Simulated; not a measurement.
## Geometry relaxation of Ga$_{24}$CuN$_{24}$ (part 1 of 4)

The run: geometry relaxation of Ga$_{24}$CuN$_{24}$ (defect cell, 49 atoms in the cell). Method and program: DFT PBE, scalar-relativistic, plane waves, PAW, spin-polarised.

The structure derives from a Materials Project entry. It belongs to a series of runs on one base structure; here: Cu interstitial, charge +0, atoms relaxed at the host's cell.

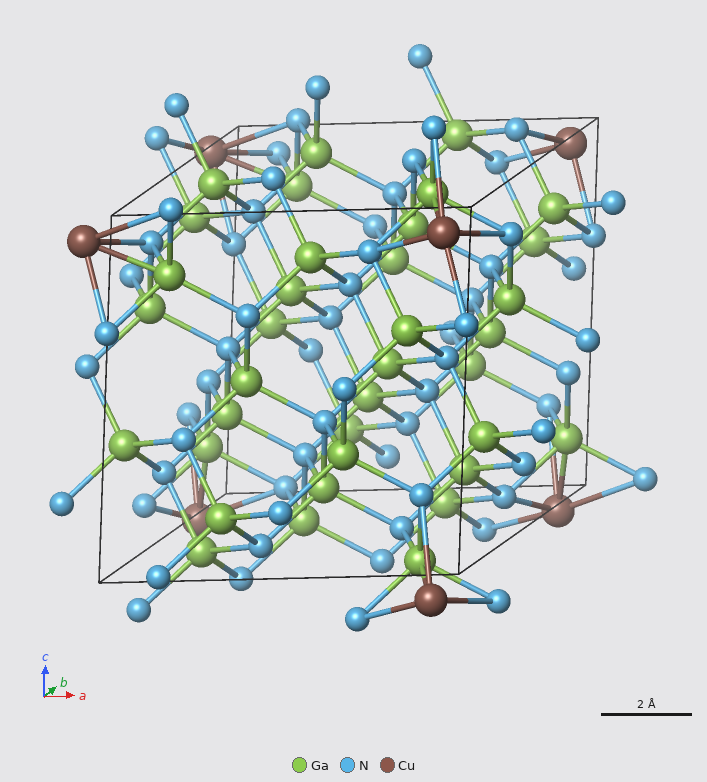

*The starting structure (ball-and-stick view of the cell of the calculation, seen slightly off an axis; bonded neighbours outside the cell are drawn too). An atom can appear more than once, as a periodic image.*

**The input**
```yaml
crystal:
  lattice:
    - [-3.218370816, 5.5743817707, -5.2431684095]
    - [6.4367416318, 1.0e-10, -5.2431684095]
    - [-3.2183708159, -5.5743817708, -5.2431684095]
  atoms:
    - { symbol: Ga, position: [0.000288379, 0.1669550456, 0.3336217123] }
    - { symbol: Ga, position: [0.6669550456, 0.3336217123, 0.500288379] }
    - { symbol: Ga, position: [0.3336217123, 0.000288379, 0.1669550456] }
    - { symbol: Ga, position: [0.1669550456, 0.8336217123, 0.500288379] }
    - { symbol: Ga, position: [0.8336217123, 0.500288379, 0.1669550456] }
    - { symbol: Ga, position: [0.500288379, 0.6669550456, 0.3336217123] }
    - { symbol: Ga, position: [0.1669550456, 0.3336217123, 0.000288379] }
    - { symbol: Ga, position: [0.8336217123, 0.000288379, 0.6669550456] }
    - { symbol: Ga, position: [0.500288379, 0.1669550456, 0.8336217123] }
    - { symbol: Ga, position: [0.000288379, 0.6669550456, 0.8336217123] }
    - { symbol: Ga, position: [0.6669550456, 0.8336217123, 0.000288379] }
    - { symbol: Ga, position: [0.3336217123, 0.500288379, 0.6669550456] }
    - { symbol: Ga, position: [0.000288379, 0.8336217123, 0.1669550456] }
    - { symbol: Ga, position: [0.6669550456, 0.000288379, 0.3336217123] }
    - { symbol: Ga, position: [0.3336217123, 0.6669550456, 0.000288379] }
    - { symbol: Ga, position: [0.1669550456, 0.500288379, 0.3336217123] }
    - { symbol: Ga, position: [0.8336217123, 0.1669550456, 0.000288379] }
    - { symbol: Ga, position: [0.500288379, 0.3336217123, 0.1669550456] }
    - { symbol: Ga, position: [0.1669550456, 0.000288379, 0.8336217123] }
    - { symbol: Ga, position: [0.8336217123, 0.6669550456, 0.500288379] }
    - { symbol: Ga, position: [0.500288379, 0.8336217123, 0.6669550456] }
    - { symbol: Ga, position: [0.000288379, 0.3336217123, 0.6669550456] }
    - { symbol: Ga, position: [0.6669550456, 0.500288379, 0.8336217123] }
    - { symbol: Ga, position: [0.3336217123, 0.1669550456, 0.500288379] }
    - { symbol: "N", position: [0.874711621, 0.0413782877, 0.2080449544] }
    - { symbol: "N", position: [0.5413782877, 0.2080449544, 0.374711621] }
    - { symbol: "N", position: [0.2080449544, 0.874711621, 0.0413782877] }
    - { symbol: "N", position: [0.0413782877, 0.7080449544, 0.374711621] }
    - { symbol: "N", position: [0.7080449544, 0.374711621, 0.0413782877] }
    - { symbol: "N", position: [0.374711621, 0.5413782877, 0.2080449544] }
    - { symbol: "N", position: [0.0413782877, 0.2080449544, 0.874711621] }
    - { symbol: "N", position: [0.7080449544, 0.874711621, 0.5413782877] }
    - { symbol: "N", position: [0.374711621, 0.0413782877, 0.7080449544] }
    - { symbol: "N", position: [0.874711621, 0.5413782877, 0.7080449544] }
    - { symbol: "N", position: [0.5413782877, 0.7080449544, 0.874711621] }
    - { symbol: "N", position: [0.2080449544, 0.374711621, 0.5413782877] }
    - { symbol: "N", position: [0.2080449544, 0.0413782877, 0.374711621] }
    - { symbol: "N", position: [0.874711621, 0.2080449544, 0.5413782877] }
    - { symbol: "N", position: [0.5413782877, 0.874711621, 0.2080449544] }
    - { symbol: "N", position: [0.374711621, 0.7080449544, 0.5413782877] }
    - { symbol: "N", position: [0.0413782877, 0.374711621, 0.2080449544] }
    - { symbol: "N", position: [0.7080449544, 0.5413782877, 0.374711621] }
    - { symbol: "N", position: [0.374711621, 0.2080449544, 0.0413782877] }
    - { symbol: "N", position: [0.0413782877, 0.874711621, 0.7080449544] }
    - { symbol: "N", position: [0.7080449544, 0.0413782877, 0.874711621] }
    - { symbol: "N", position: [0.2080449544, 0.5413782877, 0.874711621] }
    - { symbol: "N", position: [0.874711621, 0.7080449544, 0.0413782877] }
    - { symbol: "N", position: [0.5413782877, 0.374711621, 0.7080449544] }
    - { symbol: Cu, position: [0.9444444444, 0.9444444444, 0.9444444444], spin: 2.0 }
  host:
    lattice:
      - [3.2183708159, 0.0, 0.0]
      - [-1.609185408, 2.7871908854, 0.0]
      - [0.0, 0.0, 5.2431684095]
    atoms:
      - { symbol: Ga, position: [0.6666666667, 0.3333333333, 0.4991348631] }
      - { symbol: Ga, position: [0.3333333333, 0.6666666667, 0.9991348631] }
      - { symbol: "N", position: [0.6666666667, 0.3333333333, 0.8758651369] }
      - { symbol: "N", position: [0.3333333333, 0.6666666667, 0.3758651369] }
basis:
  ecutwfc: 420
  xc_grid: 2
kpoints:
  mp_grid: { grid: [2, 2, 2], shift: [0.5, 0.5, 0.5] }
hamiltonian:
  xc: pbe
scf:
  occupations: { method: gaussian, width: 0.01 }
output:
  forces: true
  stress: false
  eigenvalues: true
  populations: true
  charged_corrections:
    defect_position: [0.94444444, 0.94444444, 0.94444444]
    epsilon: [[10.4928, 0.0, 0.0], [0.0, 10.4928, 0.0], [0.0, 0.0, 11.6882]]
  write_density: true
  write_potential: true
  elf: true
  volumetric_format: npy
magnetization:
  spin_polarized: true
relax:
  adjacent_minimum: "off"
  f_tol: 0.025
  max_steps: 45
```

Machine: 4 threads of Intel Xeon @ 2.50GHz (Skylake/Cascade Lake), 12 GiB of memory available, shared host.

Run as:
```bash
dft run input.yaml --threads 4 --pin off --max-ram 10240MiB --backend cpu --events-out ev --progress --plain --runs-dir out
```

**Log**
```
Engine: dft, x86_64-unknown-linux-gnu
Pseudopotentials: kind: paw
Pseudopotential: Ga, paw, valence charge 13, recommended cutoff 420 eV (normal), Ga.paw
Pseudopotential: N, paw, valence charge 5, recommended cutoff 420 eV (normal), N.paw
Pseudopotential: Cu, paw, valence charge 19, recommended cutoff 420 eV (normal), Cu.paw
Functional definition: PBE
  parameter kappa = 0.804
  parameter beta = 0.06672455060314922
  exchange = pbe_x(kappa = kappa, mu = beta*pi^2/3)
  correlation = pbe_c(beta = beta)
Crystal: 49 atoms, lattice volume = 564.388 Å³
Basis set: ecut = 420 eV, 11057 PW (Γ), exchange–correlation on 120×120×120 points (8 copies of the dense FFT grid, shifted against one another)
Bands: 276, of which v1, the nominal top of the filled ones, is band 226 counted from 1 (225 counted from 0)
Symmetry: 3 space group operations
Space group: R3 (ITA 146), of the structure as read, at distance tolerance 8.3e-5 Å
Magnetic group: BNS 146.10 (UNI 1240), of the structure as read, at distance tolerance 8.3e-5 Å
k-points: 2 of 8 (time reversal used)
Non-local potential: Ga, projectors of the file, l = 0: 2, l = 1: 2, l = 2: 3, l = 3: 1
Non-local potential: N, projectors of the file, l = 0: 2, l = 1: 2, l = 2: 1
Non-local potential: Cu, projectors of the file, l = 0: 3, l = 1: 2, l = 2: 3, l = 3: 1
PAW form: soft (Blöchl's): semilocal exchange-correlation on the pseudo side does not see the compensation charge
PAW one-centre angular grid: Ga, 590 points (default); XC on 64 Gauss nodes
PAW one-centre angular grid: N, 110 points (default); XC on 64 Gauss nodes
PAW one-centre angular grid: Cu, 590 points (default); XC on 64 Gauss nodes
Initial density: superposition of atomic densities (chi_scale 0.1, normalization cell, long waves kept (reshape's long-wave potential 0.19 eV rms))
Starting moments: Σ|m| = 2 μB on 1 of 49 sites
Initial wavefunctions: pseudopotential atomic-orbital guess
Functional: x = pbe(κ = 0.804, μ = 0.2195149727645171), c = pbe(β = 0.06672455060314922)
SCF iter   1: F=—  HF=-106661.945206 eV  |F-HF|=—  |Δ(HF+E_count)|=         —  Δρ=6.33e-2 (↑6.33e-2 ↓6.18e-2)  dr2=5.57e1  dr2_m=7.41e0  M=0.500 μB ∫|m|=0.534 μB  β_m=0.30  ethr=3.10e-3  ⟨swp⟩=6.0  Hψ=3736  notcnv=0  defer=2
preconditioner: auto → Resta (q_TF=auto, 2.628 Å⁻¹)  ε∞=4.9  [insulator: Δε(μ)=0.085 eV  Ē_g=16.563 eV  σ=0.010 eV  W_gap=0.67  n_scr=166 (ndim 8)  ℏωp=32.9 eV  f_vac=0.000  D(μ)=38.57/eV (n_scr^D=412)  ε∞_Penn≈4.9]
spin=Collinear: Resta preconditioning applied to the charge; magnetization (m = ρ↑ − ρ↓) channel mixes plain (no charge-response kernel on spin).
SCF iter   2: F=—  HF=-106651.347199 eV  |F-HF|=—  |Δ(HF+E_count)|=    1.06e1  Δρ=4.01e-2 (↑4.01e-2 ↓3.96e-2)  dr2=1.70e1  dr2_m=3.95e0  M=0.500 μB ∫|m|=0.526 μB  β_m=0.30  ethr=3.10e-3  ⟨swp⟩=2.0  Hψ=1558  notcnv=0  defer=182
SCF iter   3: F=—  HF=-106647.696834 eV  |F-HF|=—  |Δ(HF+E_count)|=    3.65e0  Δρ=2.46e-2 (↑2.46e-2 ↓2.38e-2)  dr2=2.27e0  dr2_m=2.10e0  M=0.500 μB ∫|m|=0.524 μB  β_m=0.30  ethr=3.10e-3  ⟨swp⟩=3.0  Hψ=1576  notcnv=0  defer=182
SCF iter   4: F=—  HF=-106647.476270 eV  |F-HF|=—  |Δ(HF+E_count)|=   2.21e-1  Δρ=1.55e-2 (↑1.46e-2 ↓1.55e-2)  dr2=1.42e-1  dr2_m=1.12e0  M=0.500 μB ∫|m|=0.522 μB  β_m=0.30  ethr=5.04e-4  ⟨swp⟩=2.0  Hψ=1291  notcnv=0  defer=182
SCF iter   5: F=—  HF=-106647.564256 eV  |F-HF|=—  |Δ(HF+E_count)|=   8.80e-2  Δρ=1.10e-2 (↑1.10e-2 ↓1.09e-2)  dr2=5.82e-2  dr2_m=5.96e-1  M=0.500 μB ∫|m|=0.521 μB  β_m=0.30  ethr=3.16e-5  ⟨swp⟩=2.0  Hψ=1523  notcnv=0  defer=182
SCF iter   6: F=—  HF=-106647.630509 eV  |F-HF|=—  |Δ(HF+E_count)|=   6.63e-2  Δρ=8.04e-3 (↑7.74e-3 ↓8.04e-3)  dr2=6.70e-3  dr2_m=3.20e-1  M=0.500 μB ∫|m|=0.520 μB  β_m=0.30  ethr=1.29e-5  ⟨swp⟩=4.0  Hψ=1852  notcnv=0  defer=182
SCF iter   7: F=—  HF=-106647.651220 eV  |F-HF|=—  |Δ(HF+E_count)|=   2.07e-2  Δρ=5.80e-3 (↑5.73e-3 ↓5.80e-3)  dr2=2.14e-3  dr2_m=1.71e-1  M=0.500 μB ∫|m|=0.520 μB  β_m=0.30  ethr=1.49e-6  ⟨swp⟩=2.0  Hψ=1684  notcnv=0  defer=182
Mixer restart at iter 7: flushing history
spin-set hold released at iteration 7 (site moments contracting): the magnetisation degrees of freedom join the quasi-Newton model from the next iteration; the mixer history was flushed
SCF iter   8: F=—  HF=-106647.660801 eV  |F-HF|=—  |Δ(HF+E_count)|=   9.58e-3  Δρ=4.26e-3 (↑4.20e-3 ↓4.26e-3)  dr2=1.15e-3  dr2_m=9.22e-2  M=0.500 μB ∫|m|=0.520 μB  β_m=0.65  ethr=4.74e-7  ⟨swp⟩=2.0  Hψ=1870  notcnv=0  defer=182
SCF iter   9: F=—  HF=-106647.672931 eV  |F-HF|=—  |Δ(HF+E_count)|=   1.21e-2  Δρ=1.18e-4 (↑1.18e-4 ↓1.15e-4)  dr2=1.77e-4  dr2_m=1.58e-5  M=0.500 μB ∫|m|=0.523 μB  β_m=0.60  ethr=2.56e-7  ⟨swp⟩=3.0  Hψ=1941  notcnv=0  defer=182
SCF iter  10: F=—  HF=-106647.672715 eV  |F-HF|=—  |Δ(HF+E_count)|=   2.16e-4  Δρ=4.43e-5 (↑4.43e-5 ↓4.43e-5)  dr2=2.49e-5  dr2_m=5.00e-6  M=0.500 μB ∫|m|=0.524 μB  β_m=0.63  ethr=3.93e-8  ⟨swp⟩=2.0  Hψ=1809  notcnv=0  defer=182
SCF iter  11: F=—  HF=-106647.672735 eV  |F-HF|=—  |Δ(HF+E_count)|=   2.04e-5  Δρ=2.94e-5 (↑2.94e-5 ↓2.26e-5)  dr2=1.02e-5  dr2_m=1.46e-6  M=0.500 μB ∫|m|=0.525 μB  β_m=0.81  ethr=3.46e-9  ⟨swp⟩=17.0  Hψ=11221  notcnv=0
SCF iter  12: F=—  HF=-106647.672755 eV  |F-HF|=—  |Δ(HF+E_count)|=   1.94e-5  Δρ=3.70e-5 (↑3.17e-5 ↓3.70e-5)  dr2=1.68e-5  dr2_m=1.34e-7  M=0.500 μB ∫|m|=0.525 μB  β_m=0.58  ethr=2.26e-9  ⟨swp⟩=11.5  Hψ=10233  notcnv=0
SCF iter  13: F=-106647.672752 eV  HF=-106647.672752 eV  |F-HF|=7.16e-7  |Δ(HF+E_count)|=   3.10e-6  Δρ=5.48e-6 (↑5.24e-6 ↓5.48e-6)  dr2=8.35e-7  dr2_m=7.39e-9  M=0.500 μB ∫|m|=0.526 μB  ethr=2.26e-9  ⟨swp⟩=8.2  Hψ=8192  notcnv=0
SCF 1 converged in 13 iterations: F = -106647.672752 eV  dr2 = 8.35e-7
  greatest PAW one-centre occupation: 1.000 electrons in one spin orbital (limit 2), on the Cu atom at site 48 (counted from 0), in its partial waves of l = 0
relax step   1: F+E_penalty+E_count = -106647.67275237 eV  Δ(F+E_penalty+E_count) = +0.000e0 eV  max|allowed force component| = 4.536e0 eV/Å  Δτ_max = 0.0000 Å  (13 SCF iters, dr2 threshold 1.56e-5 eV, accepted)
Initial density: handed on by an earlier stage of this run
Starting moments: Σ|m| = 2 μB on 1 of 49 sites; this step starts from the density that it was given
Initial wavefunctions: those handed on with the density
iter 1 solved again at ethr=6.03e-5 eV; its pass at ethr=3.10e-3 eV (dr2=2.72e-1 eV) is discarded
SCF iter   1: F=—  HF=-106649.042975 eV  |F-HF|=—  |Δ(HF+E_count)|=         —  Δρ=8.85e-3 (↑8.85e-3 ↓8.45e-3)  dr2=2.71e-1  dr2_m=2.59e-1  M=0.500 μB ∫|m|=0.530 μB  β_m=0.30  ethr=6.03e-5  ⟨swp⟩=1.8  Hψ=3862  notcnv=0  defer=178
preconditioner: auto → Resta (q_TF=auto, 2.628 Å⁻¹)  ε∞=5.1  [insulator: Δε(μ)=0.031 eV  Ē_g=16.299 eV  σ=0.010 eV  W_gap=0.67  n_scr=166 (ndim 8)  ℏωp=32.9 eV  f_vac=0.010  D(μ)=38.59/eV (n_scr^D=412)  ε∞_Penn≈5.1]
spin=Collinear: Resta preconditioning applied to the charge; magnetization (m = ρ↑ − ρ↓) channel mixes plain (no charge-response kernel on spin).
SCF iter   2: F=—  HF=-106649.067768 eV  |F-HF|=—  |Δ(HF+E_count)|=   2.48e-2  Δρ=6.09e-3 (↑6.09e-3 ↓5.86e-3)  dr2=1.06e-1  dr2_m=1.27e-1  M=0.500 μB ∫|m|=0.528 μB  β_m=0.60  ethr=6.01e-5  ⟨swp⟩=2.0  Hψ=967  notcnv=0  defer=178
SCF iter   3: F=—  HF=-106649.110771 eV  |F-HF|=—  |Δ(HF+E_count)|=   4.30e-2  Δρ=1.09e-3 (↑1.09e-3 ↓1.01e-3)  dr2=1.31e-2  dr2_m=1.40e-3  M=0.500 μB ∫|m|=0.525 μB  β_m=0.56  ethr=2.35e-5  ⟨swp⟩=3.0  Hψ=1859  notcnv=0  defer=182
SCF iter   4: F=—  HF=-106649.110190 eV  |F-HF|=—  |Δ(HF+E_count)|=   5.81e-4  Δρ=4.69e-4 (↑4.67e-4 ↓4.69e-4)  dr2=3.69e-3  dr2_m=2.98e-5  M=0.500 μB ∫|m|=0.525 μB  β_m=0.50  ethr=2.90e-6  ⟨swp⟩=2.0  Hψ=2026  notcnv=0  defer=182
SCF iter   5: F=—  HF=-106649.109548 eV  |F-HF|=—  |Δ(HF+E_count)|=   6.42e-4  Δρ=1.67e-4 (↑1.66e-4 ↓1.67e-4)  dr2=7.51e-4  dr2_m=4.90e-6  M=0.500 μB ∫|m|=0.525 μB  β_m=0.61  ethr=8.19e-7  ⟨swp⟩=2.0  Hψ=2017  notcnv=0  defer=182
SCF iter   6: F=-106649.109501 eV  HF=-106649.109527 eV  |F-HF|=2.56e-5  |Δ(HF+E_count)|=   2.13e-5  Δρ=4.96e-5 (↑4.84e-5 ↓4.96e-5)  dr2=7.81e-5  dr2_m=2.66e-7  M=0.500 μB ∫|m|=0.525 μB  ethr=2.22e-8  ⟨swp⟩=14.5  Hψ=9437  notcnv=0
SCF 2 converged in 6 iterations: F = -106649.109501 eV  dr2 = 7.81e-5
[... from here on the iterations of each SCF are left out, up to the last one ...]
relax step   2: F+E_penalty+E_count = -106649.10950109 eV  Δ(F+E_penalty+E_count) = -1.437e0 eV  max|allowed force component| = 1.927e0 eV/Å  Δτ_max = 0.1121 Å  (6 SCF iters, dr2 threshold 1.00e-4 eV, accepted)
preconditioner: auto → Resta (q_TF=auto, 2.628 Å⁻¹)  ε∞=5.1  [insulator: Δε(μ)=0.026 eV  Ē_g=16.281 eV  σ=0.010 eV  W_gap=0.67  n_scr=166 (ndim 8)  ℏωp=32.9 eV  f_vac=0.010  D(μ)=38.80/eV (n_scr^D=412)  ε∞_Penn≈5.1]
spin=Collinear: Resta preconditioning applied to the charge; magnetization (m = ρ↑ − ρ↓) channel mixes plain (no charge-response kernel on spin).
SCF 3 converged in 7 iterations: F = -106649.507881 eV  dr2 = 3.75e-6
relax step   3: F+E_penalty+E_count = -106649.50788119 eV  Δ(F+E_penalty+E_count) = -3.984e-1 eV  max|allowed force component| = 7.064e-1 eV/Å  Δτ_max = 0.2000 Å  (7 SCF iters, dr2 threshold 1.00e-4 eV, accepted)
preconditioner: auto → Resta (q_TF=auto, 2.628 Å⁻¹)  ε∞=5.1  [insulator: Δε(μ)=0.026 eV  Ē_g=16.284 eV  σ=0.010 eV  W_gap=0.67  n_scr=166 (ndim 8)  ℏωp=32.9 eV  f_vac=0.010  D(μ)=38.77/eV (n_scr^D=412)  ε∞_Penn≈5.1]
spin=Collinear: Resta preconditioning applied to the charge; magnetization (m = ρ↑ − ρ↓) channel mixes plain (no charge-response kernel on spin).
SCF 4 converged in 7 iterations: F = -106649.611275 eV  dr2 = 4.59e-6
relax step   4: F+E_penalty+E_count = -106649.61127524 eV  Δ(F+E_penalty+E_count) = -1.034e-1 eV  max|allowed force component| = 2.612e-1 eV/Å  Δτ_max = 0.1704 Å  (7 SCF iters, dr2 threshold 6.70e-5 eV, accepted)
preconditioner: auto → Resta (q_TF=auto, 2.628 Å⁻¹)  ε∞=5.1  [insulator: Δε(μ)=0.031 eV  Ē_g=16.289 eV  σ=0.010 eV  W_gap=0.67  n_scr=166 (ndim 8)  ℏωp=32.9 eV  f_vac=0.010  D(μ)=38.58/eV (n_scr^D=412)  ε∞_Penn≈5.1]
spin=Collinear: Resta preconditioning applied to the charge; magnetization (m = ρ↑ − ρ↓) channel mixes plain (no charge-response kernel on spin).
SCF 5 converged in 7 iterations: F = -106649.618208 eV  dr2 = 9.80e-7
relax step   5: F+E_penalty+E_count = -106649.61820756 eV  Δ(F+E_penalty+E_count) = -6.932e-3 eV  max|allowed force component| = 9.839e-2 eV/Å  Δτ_max = 0.0868 Å  (7 SCF iters, dr2 threshold 9.17e-6 eV, accepted)
preconditioner: auto → Resta (q_TF=auto, 2.628 Å⁻¹)  ε∞=5.1  [insulator: Δε(μ)=0.035 eV  Ē_g=16.287 eV  σ=0.010 eV  W_gap=0.67  n_scr=166 (ndim 8)  ℏωp=32.9 eV  f_vac=0.010  D(μ)=38.57/eV (n_scr^D=412)  ε∞_Penn≈5.1]
spin=Collinear: Resta preconditioning applied to the charge; magnetization (m = ρ↑ − ρ↓) channel mixes plain (no charge-response kernel on spin).
SCF 6 converged in 6 iterations: F = -106649.620497 eV  dr2 = 3.25e-7
relax step   6: F+E_penalty+E_count = -106649.62049657 eV  Δ(F+E_penalty+E_count) = -2.289e-3 eV  max|allowed force component| = 6.446e-3 eV/Å  Δτ_max = 0.0220 Å  (6 SCF iters, dr2 threshold 1.32e-6 eV, accepted)
iter 1 solved again at ethr=7.20e-11 eV; its pass at ethr=3.10e-3 eV (dr2=3.25e-7 eV) is discarded
SCF iter   1: F=—  HF=-106649.620497 eV  |F-HF|=—  |Δ(HF+E_count)|=         —  Δρ=3.93e-6 (↑3.87e-6 ↓3.93e-6)  dr2=3.25e-7  dr2_m=5.16e-9  M=0.500 μB ∫|m|=0.522 μB  β_m=0.30  ethr=7.20e-11  ⟨swp⟩=1.0  Hψ=2576  notcnv=0
preconditioner: auto → Resta (q_TF=auto, 2.628 Å⁻¹)  ε∞=5.1  [insulator: Δε(μ)=0.034 eV  Ē_g=16.286 eV  σ=0.010 eV  W_gap=0.67  n_scr=166 (ndim 8)  ℏωp=32.9 eV  f_vac=0.010  D(μ)=38.57/eV (n_scr^D=412)  ε∞_Penn≈5.1]
spin=Collinear: Resta preconditioning applied to the charge; magnetization (m = ρ↑ − ρ↓) channel mixes plain (no charge-response kernel on spin).
iter 2 did not close the SCF: its close was put off for a magnetic moment that had not settled (scf_convergence_deferred on its scf_iter line)
SCF iter   2: F=-106649.620497 eV  HF=-106649.620497 eV  |F-HF|=1.11e-8  |Δ(HF+E_count)|=   4.79e-8  Δρ=2.16e-6 (↑2.16e-6 ↓2.00e-6)  dr2=9.26e-8  dr2_m=3.10e-9  M=0.500 μB ∫|m|=0.522 μB  β_m=0.41  ethr=2.22e-11  ⟨swp⟩=5.0  Hψ=6450  notcnv=0
iter 3 did not close the SCF: its close was put off for a magnetic moment that had not settled (scf_convergence_deferred on its scf_iter line)
SCF iter   3: F=-106649.620497 eV  HF=-106649.620497 eV  |F-HF|=9.81e-9  |Δ(HF+E_count)|=   2.44e-8  Δρ=1.15e-6 (↑1.01e-6 ↓1.15e-6)  dr2=3.04e-8  dr2_m=1.15e-9  M=0.500 μB ∫|m|=0.522 μB  β_m=0.58  ethr=2.05e-11  ⟨swp⟩=5.0  Hψ=6436  notcnv=0
SCF iter   4: F=-106649.620497 eV  HF=-106649.620497 eV  |F-HF|=4.07e-8  |Δ(HF+E_count)|=   2.22e-8  Δρ=1.73e-6 (↑1.73e-6 ↓1.55e-6)  dr2=4.18e-8  dr2_m=1.46e-10  M=0.500 μB ∫|m|=0.522 μB  ethr=6.75e-12  ⟨swp⟩=5.0  Hψ=6086  notcnv=0
SCF 7 converged in 4 iterations: F = -106649.620497 eV  dr2 = 4.18e-8
relax step   7: F+E_penalty+E_count = -106649.62049675 eV  Δ(F+E_penalty+E_count) = -1.817e-7 eV  max|allowed force component| = 6.488e-3 eV/Å  Δτ_max = 0.0000 Å  (4 SCF iters, accepted)
```

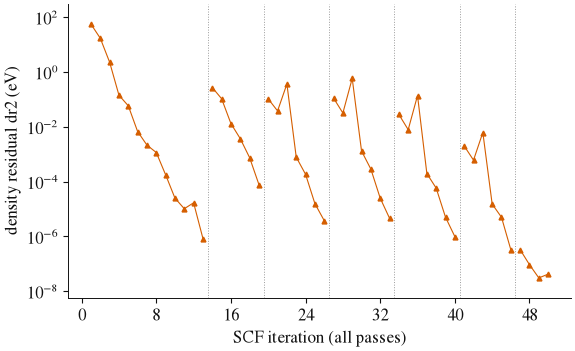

*Convergence of the self-consistent field: density residual dr2 against the SCF iteration. The dotted lines part the SCF passes of the relaxation: geometry steps, rejected trials and re-solves on a re-selected basis.*

The 7 passes take 4 to 13 iterations each, 50 in all.
